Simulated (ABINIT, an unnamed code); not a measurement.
Two runs on CO2 (P4_2/mnm).

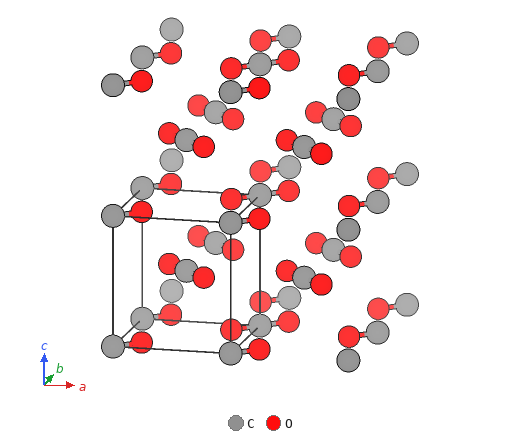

The structure (carbon grey, oxygen red). Bonds to atoms that aren't drawn are left out. 2×2×2 cells are drawn. Some periodic images of atoms are drawn too.

The structure is tetragonal, space group P4_2/mnm (No. 136). Conventional cell: a = 4.227 Å, b = 4.227 Å, c = 4.688 Å, α = 90.00°, β = 90.00°, γ = 90.00°. Nearest to C lie 2 O at 1.17 Å. Nearest to O lie 1 C at 1.17 Å. Farther neighbours and most contacts between anions are not listed.

```xyz
6
Lattice="4.2272 0.0000 0.0000 0.0000 4.2272 0.0000 0.0000 0.0000 4.6878" Properties=species:S:1:pos:R:3 pbc="T T T"
C     2.1136    2.1136    2.3439
C     0.0000    0.0000    0.0000
O     1.2886    2.9386    2.3439
O     2.9386    1.2886    2.3439
O     0.8250    0.8250    0.0000
O     3.4022    3.4022    0.0000
```

The cell and positions are those that the Materials Project relaxed with its own functionals (PBE, PBE+U or r2SCAN), kept fixed.

The first (ABINIT, G0W0 on LDA, norm-conserving files, 2×2×2 mesh, 71 bands, screening to 114.3 eV, Godby-Needs plasmon pole) moved the gap on the mesh from 6.32 eV to 10.14 eV.

Q: What gap does the second give (unnamed code, G0W0 on LDA, PAW, 2×2×2 mesh, 71 bands, screening to 114.29 eV, contour deformation)?

9.98 eV, that is −0.16 eV from the first. The starting gaps already differ by −0.03 eV, and the corrections by −0.12 eV.

In the G0W0 run levels were corrected at 2 k points alone, so a gap called «on the mesh» is the least over those, and an edge elsewhere would be missed.

Mesh or cutoff lie under what a gap needs, so these runs test behaviour and cost; their gaps are not to be quoted.

Measured cost of this study's runs, whether or not they are used above (LDA, CO2, 6 atoms), on shared hosts:

| program | run | k-mesh | cutoff | bands | empty bands | screening cutoff | frequencies | hardware | wall time |
| --- | --- | --- | --- | --- | --- | --- | --- | --- | --- |
| unnamed code | G0W0 | 2×2×2 | 420 eV | – | 55 | 114.3 eV | contour deformation | 4 threads of Arm Neoverse V2 | 1.4 s |

Each time is that of one step. Some steps read the files of earlier runs, which need not all be listed here.

[Paths, hosts, dates, memory and timing lines, banners, echoed tables and standing remarks are left out of the program output.]

[Logs are printed without paths, hosts, clocks, repeated set-up lines and the standing remarks that a program may print on its own settings, such as how far it seeks lower states.]

[Runs of the session that timed out or met a known fault of the program may be left out.]

[Hosts, paths, dates, database ids (printed as entryN), source tags and the programs' standing remarks are cut or masked in the printed files.]

[G0W0 gaps are taken among the corrected bands and points alone; a level outside them can change the order at an edge.]

[Where the unnamed code stands beside ABINIT at settings called matched, ABINIT's density can come from a denser mesh and the files from another edition; pairs whose starting gaps differed by over 0.03 eV were left out, so agreement reads better than it is.]
